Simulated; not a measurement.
# Charge state −1 of V_N in AlN (F-43m), part 2 of 2

Aim: the structure, spin and electronic states of V_N in AlN (F-43m) with charge −1. The model is a cell of 64 host atoms with 1 N taken out.

Plane-wave PAW DFT, r2SCAN; relaxation and single points of a defect supercell at fixed charge in a uniform background.

So far: The starting structure; Relaxing the atoms, r2SCAN.

### 2. Relaxing the atoms, r2SCAN (continued)

Level of this step: plane-wave PAW DFT, r2SCAN; relaxation of all atoms of a defect supercell at fixed charge in a uniform background; PAW set soft_1.

Step by step:

```tsv
step	energy less that of the first step (eV)	largest force component (eV/Å)
1	0.0000	1.8524
2	-1.4210	1.1061
3	-1.9826	0.5367
4	-2.0706	0.3313
5	-2.1302	0.3316
6	-2.0768	1.1508
7	-2.2942	0.5286
8	-2.3844	0.4616
9	-2.4448	0.3042
10	-2.4638	0.2035
11	-2.4792	0.0269
12	-2.4796	0.0184
```

Relaxation step 6 was tried and not accepted.

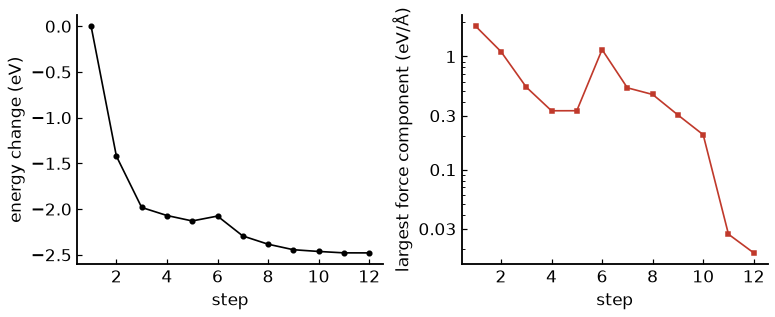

Energy and largest force along the relaxation.

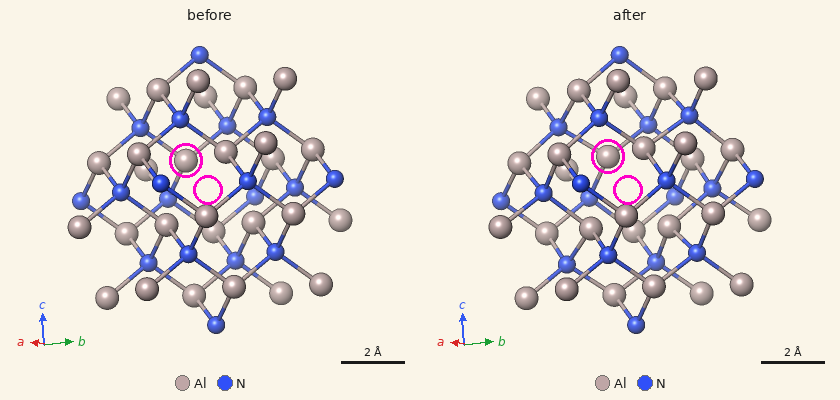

Before and after: the atoms that start within 5 Å of the centre. Al11, which moves most, is ringed if it is among them. A ring with no atom in it marks the empty centre.

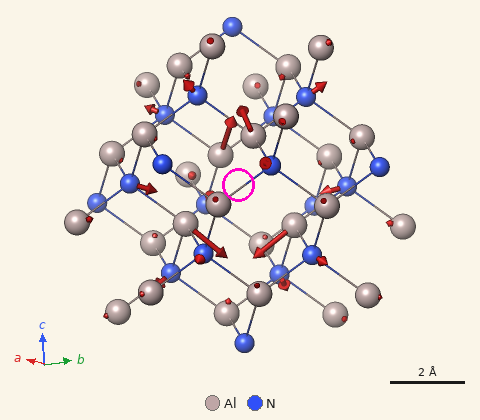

Displacements in the relaxation from the typed sites near the centre, exaggerated, the mean shift taken out; the longest in the cell stands for 0.21 Å. A ring marks the centre wherever it is empty.

The atoms that moved most (Å, from the sites as typed, ahead of the random displacement, the mean shift of all atoms taken out):

```tsv
atom	dx	dy	dz	length
Al11	0.123	0.113	-0.123	0.207
Al56	-0.103	0.134	0.103	0.198
Al18	0.100	-0.119	0.117	0.195
Al33	-0.117	-0.119	-0.100	0.195
N52	-0.066	0.029	0.066	0.098
N5	0.067	0.025	-0.067	0.098
N20	0.065	-0.025	0.068	0.097
N36	-0.068	-0.025	-0.065	0.097
```

The largest force component ends at 0.0184 eV/Å, within the tolerance of 0.02 eV/Å. The energy fell by 2.48 eV, counted from the randomly displaced start.

Neighbours of the ideal centre at the end:

```tsv
atom	distance (Å)
Al11	1.821
Al18	1.845
Al33	1.849
Al56	1.860
N5	2.992
N20	2.994
N36	2.999
N52	2.999
```

### 3. Single point on the relaxed structure

Defect states can disperse in a cell of this size, so the energy is taken again at a 2×2×2 shifted mesh, on the relaxed structure. This run also reports how far each state near the gap is spread.

The sampling is now a 2×2×2 shifted mesh.

File qm1.point/input.yaml:

```yaml
crystal:
  checkpoint: "../qm1.relax.run"
  host: checkpoint
total_charge: -1
basis:
  ecutwfc: 500
  xc_grid: 2
hamiltonian:
  xc: r2scan
  pseudopotentials: { kind: paw, paw: { folder: soft_1 } }
kpoints:
  mp_grid: { grid: [2, 2, 2], shift: [0.5, 0.5, 0.5] }
scf:
  occupations: { method: fermi_dirac, width: 0.01 }
  max_iter: 80
output:
  forces: true
  eigenvalues: true
  charged_corrections:
    epsilon: 4.64
    static_epsilon: 8.51
    defect_position: [0.375, 0.375, 0.375]
  eigenstates: { localisation: true }
  populations: true
  band_densities: [{ bands: [v1, v1] }, { bands: [c1, c1] }]
  write_density: true
  write_potential: true
  volumetric_format: npy
checkpoint:
  read: "../qm1.relax.run"
  write: "../qm1.point.run"
  compress: false
  write_wavefunctions: false
  write_every: 100000
```

Launch:

```sh
$ dft run input.yaml --threads 4 --pin off --max-ram 7536MiB --backend cpu --events-out ev --progress --plain --runs-dir out
```

Numbers of over 12 decimals in the logs are rounded to 6 here.

The program printed:

```text
[...]
crystal.checkpoint: the structure is that of <dir>, a `relax` run, at its step 12: its result, under r2scan at a charge of -1 e; 63 atoms read, 0 with a starting moment; crystal.structure_sha256 for this input is
[...]
Crystal: 63 atoms, lattice volume = 667.380 Å³
Basis set: ecut = 500 eV, 16879 PW (Γ), exchange–correlation on 128×128×128 points (8 copies of the dense FFT grid, shifted against one another)
Bands: 189, of which v1, the nominal top of the filled ones, is band 126 counted from 1 (125 counted from 0)
Symmetry: 1 space group operations
[...]
k-points: 4 of 8 (time reversal used)
[...]
SCF iter   6: F=-29308.361618 eV  HF=-29308.361618 eV  |F-HF|=2.98e-8  |Δ(HF+E_count)|=   4.89e-8  Δρ=3.19e-6  dr2=6.57e-8  dr2_τ=9.03e-9  ethr=3.97e-11  ⟨swp⟩=16.5  Hψ=6062  notcnv=0
SCF 1 converged in 6 iterations: F = -29308.361618 eV  dr2 = 6.57e-8
[...]
SCF converged after 6 iterations
Free energy (F): -29308.361618 eV
[...]
Internal energy: -29308.361618 eV  (E = F + TS)
E sigma→0 (E₀):  -29308.361618 eV
Fermi energy:    10.556196 eV
[...]
--- Forces (eV/Å), atoms counted from 1 ---
  atom   1  Al    -0.02014458    -0.01864604     0.01911277
  atom   2  Al    -0.03346403    -0.00363479     0.02494013
  [... 2 atoms left out ...]
  atom   5  N      0.02377052    -0.02512874    -0.02458556
  [... 5 atoms left out ...]
  atom  11  Al    -0.04186217     0.04148747     0.03712915
  [... 1 atom left out ...]
  atom  13  N      0.00385866     0.03158130    -0.01015835
  atom  14  N      0.00790869     0.03288103    -0.00206763
  [... 3 atoms left out ...]
  atom  18  Al     0.06475148     0.00118643    -0.04240605
  [... 1 atom left out ...]
  atom  20  N      0.00901599    -0.00543159    -0.02857035
  [... 12 atoms left out ...]
  atom  33  Al     0.04664026     0.00007001    -0.06974719
  [... 2 atoms left out ...]
  atom  36  N      0.02379774    -0.00323334    -0.01163515
  [... 15 atoms left out ...]
  atom  52  N      0.00089437     0.02461612    -0.00482205
  [... 3 atoms left out ...]
  atom  56  Al    -0.03882103    -0.04147810     0.04169927
  [... 7 atoms left out ...]
  max |Σ_I F_I| component: 7.78e-3 eV/Å
--- Charged-cell corrections in eV (Makov–Payne, q = -1.000 e, ε = 4.640 of the electrons, 8.510 with the ions) ---
[...]
E_corr1          = +0.503792  (monopole, q²α_M/2εL)
  F Makov-Payne    = n/a  (the rows are of the electrons' constant alone; dft place-levels tells what screens the charge)
[...]
--- Band table (eV) ---
[...]
[... further k-points left out ...]
--- Löwdin populations: 63 sites ---
  site symbol       q [e]
     0     Al      1.9027
     1     Al      1.9027
  [... 2 atoms left out ...]
     4      N      6.0209
  [... 5 atoms left out ...]
    10     Al      2.2496
  [... 1 atom left out ...]
    12      N      6.0602
    13      N      6.0602
  [... 3 atoms left out ...]
    17     Al      2.2431
  [... 1 atom left out ...]
    19      N      6.0208
  [... 12 atoms left out ...]
    32     Al      2.2431
  [... 2 atoms left out ...]
    35      N      6.0208
  [... 15 atoms left out ...]
    51      N      6.0217
  [... 3 atoms left out ...]
    55     Al      2.2443
  [... 7 atoms left out ...]
  spilling = 0.008317 (of n_electrons = 252.000000)
--- Band densities, each state counted as filled ---
  window                                       electrons  max residual (eV)  cut levels
  bands: [v1, v1]                               2.000000             3.4e-9           0
  bands: [c1, c1]                               2.000000             3.1e-4           0
```

The job ended after 50 s (4 threads of Arm Neoverse V2, shared host; peak memory 3.1 GiB; 3.2 min of CPU time).

Reading the cycles: dr2 is the Hartree energy of the density residual (eV), the measure of convergence; HF is the Harris–Foulkes estimate of the energy, which meets the free energy F at convergence.

Under r2SCAN at a 2×2×2 shifted mesh the largest force component on this structure is 0.07 eV/Å.

From eigenstates.tsv, first k-point; energies on the run's zero. The participation number counts the atoms that a state is spread over, of 63; bands count from 0.

```tsv
spin	band	energy (eV)	occupation	participation	largest share on	share
both	120	6.290	2.00	28.6	N60	0.08
both	121	6.359	2.00	34.9	N37	0.05
both	122	6.452	2.00	34.7	N52	0.06
both	123	6.471	2.00	35.7	N55	0.05
both	124	7.014	2.00	14.2	Al11	0.13
both	125	10.014	2.00	13.4	Al56	0.14
both	126	11.090	0.00	38.8	Al56	0.08
both	127	11.246	0.00	49.4	Al18	0.05
both	128	11.399	0.00	35.9	Al11	0.09
both	129	11.640	0.00	38.2	Al11	0.07
both	130	11.756	0.00	20.9	Al33	0.12
```

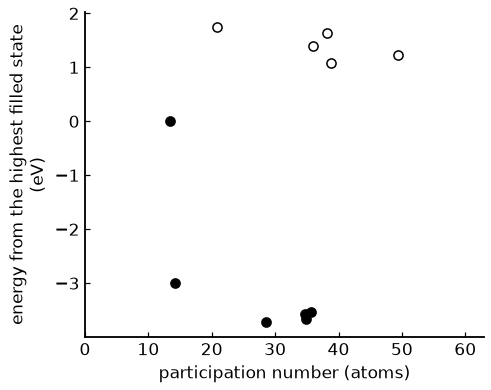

States next to the filling edge at the first k-point: energy against spread. Filled marks are occupied, open marks empty.

Under r2SCAN at the first k-point of a 2×2×2 shifted mesh, the highest filled state is spread over 13 of 63 atoms, and the lowest empty one, 1.08 eV above it, is spread over 39 of 63 atoms.

Löwdin populations of the atoms near the centre, and their excess over far atoms of the same element, which can also hold differences between inequivalent host sites (the log counts sites from 0):

```tsv
atom	distance from the centre (Å)	electrons	excess
Al11	1.82	2.250	0.347
Al18	1.85	2.243	0.341
Al33	1.85	2.243	0.341
Al56	1.86	2.244	0.342
N5	2.99	6.021	-0.032
N20	2.99	6.021	-0.032
N36	3.00	6.021	-0.032
N52	3.00	6.022	-0.031
```

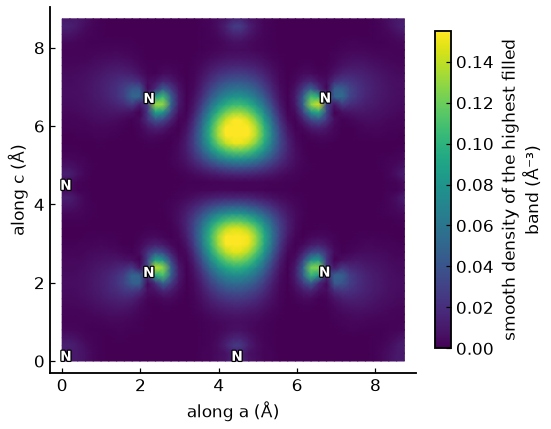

Smooth density of the highest filled band in the ac plane at fractional y = 0.375, through the centre, with atoms of N within 0.45 Å of it.

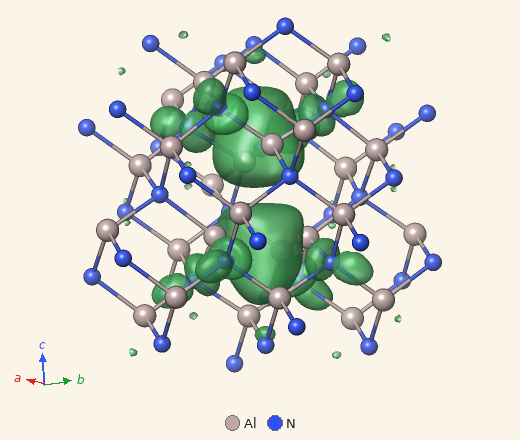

Surface of smooth density of the highest filled band = 0.013 Å⁻³, which holds about 70 % of the integral of its size. Atoms within 5.5 Å of the centre are drawn.

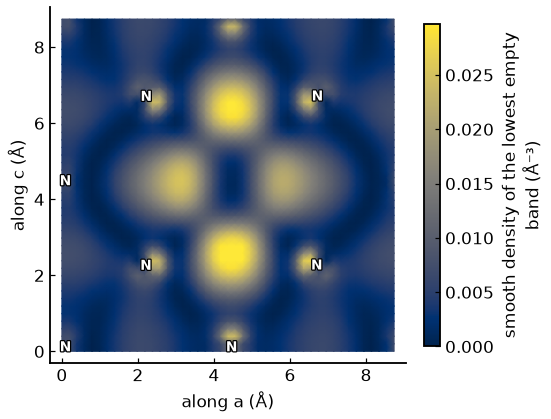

Smooth density of the lowest empty band in the ac plane at fractional y = 0.375, through the centre, with atoms of N within 0.45 Å of it.

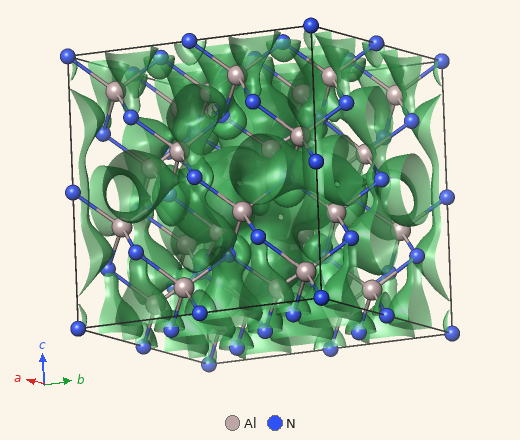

Surface of smooth density of the lowest empty band = 0.0035 Å⁻³, which holds about 70 % of the integral of its size. Bonds to atoms that aren't drawn are left out.

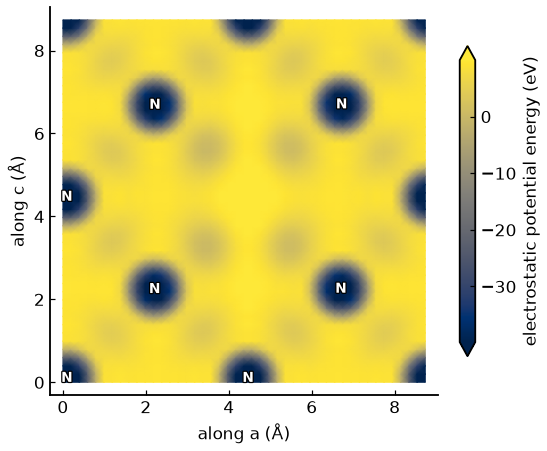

Electrostatic potential energy in the ac plane at fractional y = 0.375, through the centre, with atoms of N within 0.45 Å of it. With pseudopotentials it is smooth inside the atoms' cores, unlike the true potential.

From the caveats of place-levels on the r2SCAN run of this state at a 2×2×2 shifted mesh, each cut to its opening words:

- charge −1: it parts from the run at its places by a charge that spreads by about 2.4 Å along one vector (1.5 Å or more is wide), by its potential at epsilon 4.64, taken [...]

### 4. Outcome

```json
{"charge": "−1", "total moment": "none, the run has no spin polarisation", "energy gained in the first finished relaxation of this state as set up": "2.48 eV, from the randomly displaced start", "largest displacement from the ideal sites": "0.21 Å", "atoms nearest to the centre": "Al 1.82, Al 1.85, Al 1.85, Al 1.86, N 2.99, N 2.99, N 3.00, N 3.00 Å", "highest filled state at the first k-point": "spread over 13 of 63 atoms", "lowest empty state at the first k-point": "1.08 eV above it, spread over 39 of 63 atoms"}
```

**Reading.** At charge −1 the cell relaxes by 2.48 eV from its start (a figure that depends in part on that start) in its first finished relaxation; after the last one (r2SCAN) atoms stand up to 0.21 Å from the ideal sites; at the first k-point the highest filled state is spread over 13 of 63 atoms and the lowest empty one lies 1.08 eV above it. place-levels (r2SCAN) holds charge −1 at 0 μB, and puts (0/−1) at 4.22 eV above the valence top, with a gap of 3.93 eV. The energy fell by 2.480 eV from the randomly displaced start; against the sites as typed, Al11 ends farthest off, by 0.21 Å, once the mean shift is taken out. Against a neutral run at the same places, place-levels reads the difference in charge as wide (2.37 Å where it is widest against the cell, wide from 1.51 Å); the carrier so read can be that of either run. What this leaves open: the images are only 8.7 Å apart; r2SCAN makes the gap too small and tends to spread out bound carriers.

[Logs are printed without paths, hosts, clocks, repeated set-up lines and the standing remarks that a program may print on its own settings, such as how far it seeks lower states.]

[Hosts, paths, dates, database ids (printed as entryN), source tags and the programs' standing remarks are cut or masked in the printed files.]

[A defect's name tells the site on which it was built; relaxed atoms can leave that site.]

[For some hosts the program warned that the k-mesh of the response run may be too coarse for force constants and the static dielectric constant; such warnings are not shown here.]
